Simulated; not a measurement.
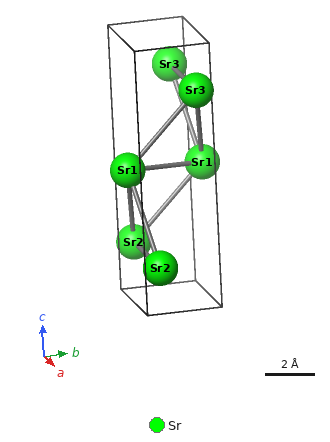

**Figure 1.** The structure (ball-and-stick view of the reduced cell, seen slightly off an axis; atoms are numbered from 1 in the order of the input). Near neighbours in the crystal (not all of them lie inside the picture): Sr has 12 Sr at 4.32 to 4.33 Å.

# Single-point calculation, with input and output: Sr

- system: Sr (C2/m, 3 atoms in the cell)
- method: DFT PBEsol, scalar-relativistic, plane waves, PAW, no spin polarisation

The structure derives from a Materials Project entry. Figures and captions count atoms from 1; the log counts them from 0 in places.

**Input**
```yaml
crystal:
  lattice:
    - [3.7437411953, -2.1636345507, 0.0]
    - [3.7437411953, 2.1636345507, 0.0]
    - [-2.5249313947, 0.0, 10.5801523658]
  atoms:
    - { symbol: Sr, position: [0.0, 0.0, 0.5] }
    - { symbol: Sr, position: [0.22234435, 0.22234435, 0.16667078] }
    - { symbol: Sr, position: [0.77765565, 0.77765565, 0.83332922] }
basis:
  ecutwfc: 420
  fft_grid_basis: typed
kpoints:
  mp_grid: { grid: [10, 10, 4] }
hamiltonian:
  xc: pbesol
  pseudopotentials: { kind: paw }
scf:
  occupations: { method: gaussian, width: 0.05 }
output:
  forces: true
  stress: true
  eigenvalues: true
  bader: true
  write_density: true
  volumetric_format: npy
```

Run as:
```bash
dft run input.yaml --threads 1 --pin off --max-ram 2560MiB --backend cpu --events-out ev --progress --plain --runs-dir out
```

**Log**
```
Engine: dft, aarch64-unknown-linux-gnu
Pseudopotentials: kind: paw
Pseudopotential: Sr, paw, valence charge 10, recommended cutoff 420 eV (normal), Sr.paw
Functional definition: PBEsol
  exchange = pbesol_x
  correlation = pbesol_c
Crystal: 3 atoms, lattice volume = 171.400 Å³
Basis set: ecut = 420 eV, 3369 PW (Γ), exchange–correlation on 60×60×150 points (8 copies of the dense FFT grid, shifted against one another)
Bands: 19, of which v1, the nominal top of the filled ones, is band 15 counted from 1 (14 counted from 0)
Symmetry: 4 space group operations
Space group: C2/m (ITA 12), of the structure as read, at distance tolerance 5.6e-5 Å
k-points: 117 of 400
Non-local potential: Sr, projectors of the file, l = 0: 3, l = 1: 2, l = 2: 2
PAW form: soft (Blöchl's): semilocal exchange-correlation on the pseudo side does not see the compensation charge
PAW frozen core: Sr, regenerated for the run's functional, and the local potential with it (the file was generated under x = pbe(κ = 0.804, μ = 0.2195149727645171), c = pbe(β = 0.06672455060314922))
PAW one-centre angular grid: Sr, 110 points (default); XC on 64 Gauss nodes
Initial density: superposition of atomic densities (neutral atoms: chi_scale 0, normalization atom), corrected by the library's trained network
Initial wavefunctions: pseudopotential atomic-orbital guess
Functional: x = pbesol(κ = 0.804, μ = 0.12345679012345678), c = pbesol(β = 0.046)
SCF iter   1: F=—  HF=-10476.582520 eV  |F-HF|=—  |Δ(HF+E_count)|=         —  Δρ=1.71e-3  dr2=8.50e-3  ethr=1.77e-3  ⟨swp⟩=8.6  Hψ=13226  notcnv=0
preconditioner: auto → Kerker (q_TF=auto, 2.041 Å⁻¹)  [metal: Δε(μ)=0.001 eV  Ē_g=1.967 eV  σ=0.050 eV  W_gap=0.01  n_scr=30 (ndim 8)  ℏωp=6.9 eV  f_vac=0.000  D(μ)=5.31/eV (n_scr^D=42)]
SCF iter   2: F=—  HF=-10476.582843 eV  |F-HF|=—  |Δ(HF+E_count)|=   3.23e-4  Δρ=1.05e-3  dr2=4.49e-3  ethr=2.83e-5  ⟨swp⟩=2.5  Hψ=4258  notcnv=0
SCF iter   3: F=—  HF=-10476.582002 eV  |F-HF|=—  |Δ(HF+E_count)|=   8.41e-4  Δρ=2.08e-4  dr2=1.55e-4  ethr=1.50e-5  ⟨swp⟩=1.7  Hψ=2323  notcnv=0
SCF iter   4: F=—  HF=-10476.581978 eV  |F-HF|=—  |Δ(HF+E_count)|=   2.37e-5  Δρ=4.98e-5  dr2=3.91e-6  ethr=5.17e-7  ⟨swp⟩=2.3  Hψ=2882  notcnv=0
SCF iter   5: F=—  HF=-10476.581796 eV  |F-HF|=—  |Δ(HF+E_count)|=   1.82e-4  Δρ=9.86e-6  dr2=2.27e-7  ethr=1.30e-8  ⟨swp⟩=2.6  Hψ=3953  notcnv=0
SCF iter   6: F=-10476.581796 eV  HF=-10476.581796 eV  |F-HF|=6.78e-9  |Δ(HF+E_count)|=   4.61e-8  Δρ=2.53e-6  dr2=2.24e-8  ethr=3.33e-10  ⟨swp⟩=7.6  Hψ=11723  notcnv=0
SCF 1 converged in 6 iterations: F = -10476.581796 eV  dr2 = 2.24e-8
  greatest PAW one-centre occupation: 0.988 electrons in one spin orbital (limit 2), on the Sr atom at site 0 (counted from 0), in its partial waves of l = 0
SCF converged after 6 iterations
Free energy (F): -10476.581796 eV
Harris-Foulkes:  -10476.581796 eV  (|F-HF|=6.78e-9)
Internal energy: -10476.575088 eV  (E = F + TS)
E sigma→0 (E₀):  -10476.578442 eV
Entropy (-TS):   -0.006708 eV (-2.236 meV/atom)
Fermi energy:    4.772326 eV
--- Per-component energies (eV) ---
  E_band       = -419.467504
  E_kinetic    = 722.799033
  E_local      = -2347.990872  (includes V_loc(G=0)·N_el)
  E_nonlocal   = 612.864195
  E_hartree    = 596.350764
  E_xc         = -507.568350
  E_vxc        = -474.653103  (∫ρ·V_xc dr)
  E_paw        = -7933.710153  (= ΣΔE_a)
  E_vpaw       = -125.192433  (= ΣTr[D̂ρ^β])
  E_aug_tail   = -0.000004  (compensation charges beyond the density's cutoff)
  E_ewald      = -1619.722744
  E_core_change = 0.403042  (= ΣΔE_core)
  E_smearing   = -0.006708  (= −TS)
  E_closure    = 0.000000  (closes the sum)
  Σ components = -10476.581796   (vs F -10476.581796, Δ=0.00e0)
--- Forces (eV/Å), atoms counted from 1 ---
  atom   1  Sr     0.00000000     0.00000000     0.00000000
  atom   2  Sr    -0.00022113     0.00000000     0.00486638
  atom   3  Sr     0.00022113    -0.00000000    -0.00486638
  max |Σ_I F_I| component: 2.71e-20 eV/Å
--- Stress (GPa, compression-positive) ---
       -1.023423      -0.000000       0.032239
       -0.000000      -1.024053      -0.000000
        0.032239      -0.000000      -0.855351
  P = ⅓ Tr σ = -0.9676 GPa (-9.676 kbar)
--- Band table (eV; the first three rows and the last of 117) ---
  k-point 0: bands = ["-31.8682", "-31.8595", "-31.8592", "-13.9041", "-13.9023", "-13.7947", "-13.7942", "-13.7937", "-13.7937", "-13.7759", "-13.7759", "-13.7720", "1.1263", "2.6494", "2.6520", "5.4820", "5.4911", "6.9106", "6.9206"]
  k-point 1: bands = ["-31.8674", "-31.8623", "-31.8572", "-13.9344", "-13.8601", "-13.7987", "-13.7984", "-13.7881", "-13.7880", "-13.7840", "-13.7775", "-13.7775", "1.2345", "2.0407", "3.2708", "5.0204", "5.9836", "6.8562", "6.9263"]
  k-point 2: bands = ["-31.8654", "-31.8651", "-31.8564", "-13.9457", "-13.8173", "-13.8155", "-13.8003", "-13.8000", "-13.7824", "-13.7822", "-13.7817", "-13.7815", "1.5487", "1.5505", "3.6087", "4.7558", "6.4608", "6.4784", "6.9077"]
  k-point 116: bands = ["-31.8565", "-31.8538", "-31.8533", "-13.9438", "-13.9309", "-13.9208", "-13.8472", "-13.8323", "-13.8303", "-13.8294", "-13.8058", "-13.7999", "3.6042", "4.0609", "4.0832", "4.8018", "5.0149", "5.1001", "5.7691"]
--- Bader charges: 3 sites ---
  site symbol  charge [e]  shift [e]
     0     Sr     -0.0113     0.0000
     1     Sr      0.0057     0.0000
     2     Sr      0.0057     0.0000
  estimated error of the sums over rays = 1.6e-4 e
```

**Key numbers**

```csv
quantity,value
outcome,converged
space group (tolerance 0.01 Å),C2/m (12)
electrons treated,30
free energy,−10476.5818 eV
Fermi energy,4.772 eV
gap on the k-point mesh,none (metallic)
pressure,−0.97 GPa
largest force (length of the vector),0.005 eV/Å
hardware,"1 thread of Arm Neoverse N1, 112 GiB of memory available, shared host"
wall time,41 s
peak memory,0.53 GiB
```
